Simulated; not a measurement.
**Si4 (charge +1): single-point calculation**

- system: Si4, charge +1, multiplicity 2
- method: UKS r2SCAN-D4/def2-TZVP

The geometry comes from this level: r2SCAN-D4/def2-TZVP.

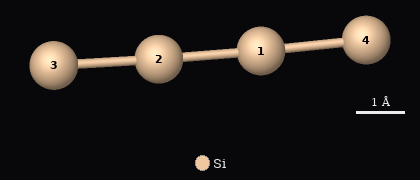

The input geometry (ball-and-stick view, seen at a tilt; atoms are numbered from 1 in the order of the input). Bond lengths as drawn: Si–Si 2.18 to 2.25 Å.

The input:
```yaml
crystal:
  periodic: [false, false, false]
  atoms:
    - {symbol: Si, position_ang: [-0.661566, -0.062996, 0.861434]}
    - {symbol: Si, position_ang: [0.638570, 0.022308, -0.884495]}
    - {symbol: Si, position_ang: [1.998621, 0.148741, -2.661320]}
    - {symbol: Si, position_ang: [-1.975625, -0.108053, 2.684380]}
basis:
  gaussian: {orbitals: def2-TZVP, initial_orbitals: start.molden}
total_charge: 1
magnetization: {spin_polarized: true, initial_magnetization: 1}
hamiltonian: {xc: r2scan, dispersion: d4}
scf: {omitted_lower_state_checks: [starts]}
output: {orbitals: {seedname: orbitals}}
```

Launched with:
```bash
dft run in.yaml --threads 4 --pin off --events-out ev --progress --plain --max-ram 3916MiB
```

Log:
```
Functional definition: r2SCAN
  name "r2SCAN"
  cite "Furness, Kaplan, Ning, Perdew & Sun, J. Phys. Chem. Lett. 11, 8208 (2020) doi:10.1021/acs.jpclett.0c02405"
  cite "Furness, Kaplan, Ning, Perdew & Sun, J. Phys. Chem. Lett. 11, 9248 (2020) doi:10.1021/acs.jpclett.0c03077"
  parent r2scan
  parameter k0 = 0.174
  parameter k1 = 0.065
  parameter a1 = 4.9479
  exchange = r2scan_x(k0 = k0, k1 = k1, a1 = a1)
  correlation = r2scan_c
these checks for a lower state are left out or cut short: starts
1008 factors; their error is unknown
mean field evaluation 1: about -31495.3813 eV, gradient 5.8e0 eV
mean field evaluation 2: about -31495.4340 eV, gradient 1.4e-1 eV
mean field evaluation 4: about -31495.4128 eV, gradient 1.6e-2 eV
mean field evaluation 8: about -31495.4128 eV, gradient 9.9e-6 eV
mean field -31495.41277806 eV, -1157.4350712360 hartree, gradient 4.9e-6 eV, S^2 1.418655; 0 other end points of the search recorded, 0 dependent functions left out
reference -31495.41279382 eV, -1157.4350718153 hartree; 28, 27 occupied and 120, 121 virtual orbitals, 1008 factors
Total energy: -31495.45254342 eV, -1157.4365325863 hartree
Checks for a lower state left out: starts
```

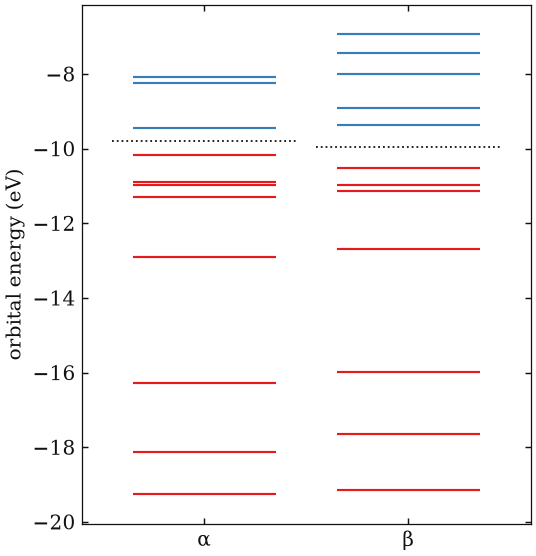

Orbital energies near the frontier for α and β spins; the dotted line parts filled from empty levels, and levels within 0.02 eV of each other stand side by side. α: highest filled −10.16 eV, lowest empty −9.45 eV, 0.71 eV apart; β: highest filled −10.53 eV, lowest empty −9.36 eV, 1.17 eV apart.

Results in brief:

| quantity | value |
| --- | --- |
| outcome | converged |
| total energy | −31495.4525 eV |
| mean-field energy | −31495.4128 eV |
| dispersion energy | −0.0397 eV |
| ⟨S²⟩ | 1.419 |
| SCF solution under orbital rotations | stable |
| HOMO (either spin) | −10.16 eV |
| LUMO (either spin) | −9.45 eV |
| hardware | 4 threads of Arm Neoverse N1, 23 GiB of memory available, shared host |
| wall time | 37 s (CPU time 2.4 min) |
| peak memory | 0.37 GiB |

⟨S²⟩ is 1.42 against 0.75 for a pure state: the solution is spin-contaminated.
